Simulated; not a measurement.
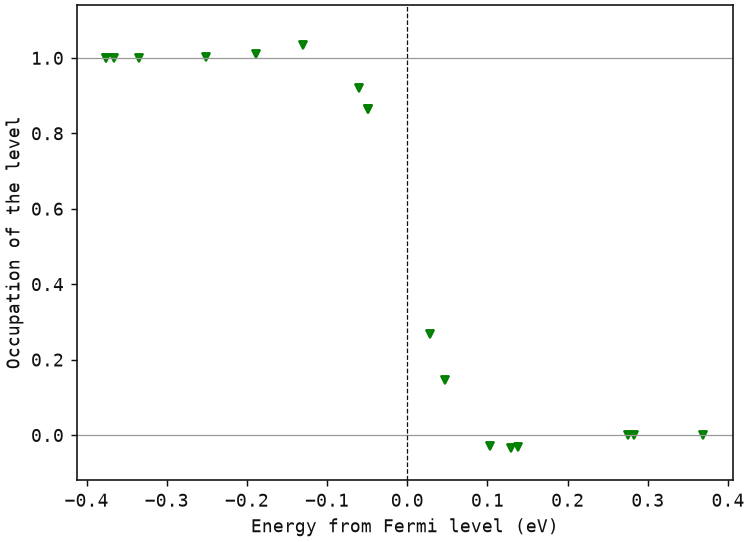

Occupations of the one-electron levels of the k mesh against their energy, from a run on ZrH₂, space group Fm-3m, 3 atoms in the cell, with the program.

**Which smearing scheme was used (Fermi-Dirac, Gaussian, Methfessel-Paxton or cold), and about what width?**

Methfessel-Paxton smearing with a width of 0.1 eV. The occupations overshoot on both sides, up to 1.035 below the Fermi level and down to −0.035 above it; for the first-order scheme these extremes (±0.035) lie 1.22 widths, here 0.12 eV, from the Fermi level.

Run time: the run behind this (3 atoms in its input) needed 5.5 s on one thread of Arm Neoverse V1. The host was shared, and the program was a development build.
